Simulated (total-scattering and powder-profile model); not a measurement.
# Preferred orientation in the powder pattern of LiAsF₆

LiAsF₆, trigonal, space group R3̄ (No. 148), a = 4.886 Å and c = 12.972 Å (computed by DFT). The lines were simulated for Cu Kα₁ and Kα₂ radiation, once for crystallites that point in all directions alike and once for a sample with a preferred orientation. Lines that stand closer than their width are drawn as one, and each pattern is scaled to its own strongest.

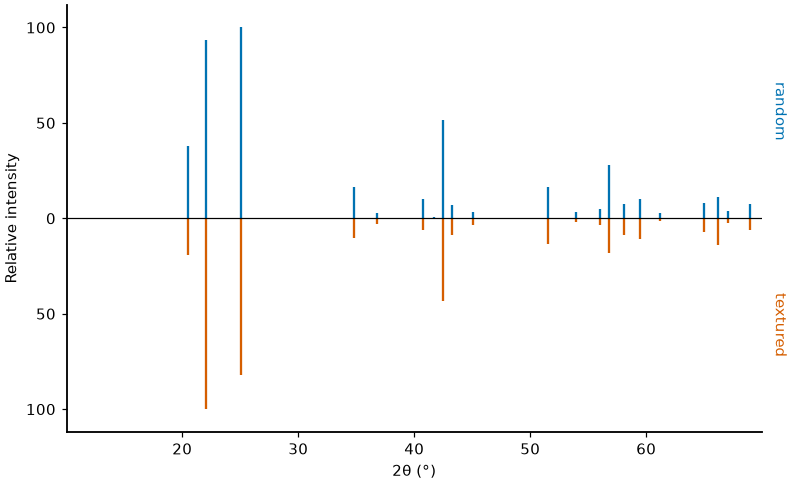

The clearest sign is the peak at 20.5°, (003): 38 % of the strongest in the random powder, 19 % in the textured one. The texture follows the March–Dollase function with parameter 0.7, under 1: crystallites lie mostly with (010) planes (on hexagonal axes) parallel to the sample's surface, as plates do, and reflections of planes near to them gain. Positions don't change, so such a pattern still fits the lattice but not the intensities that the structure alone would give. The structure is taken as given: this run doesn't tell whether it is the form that the compound takes at room conditions.
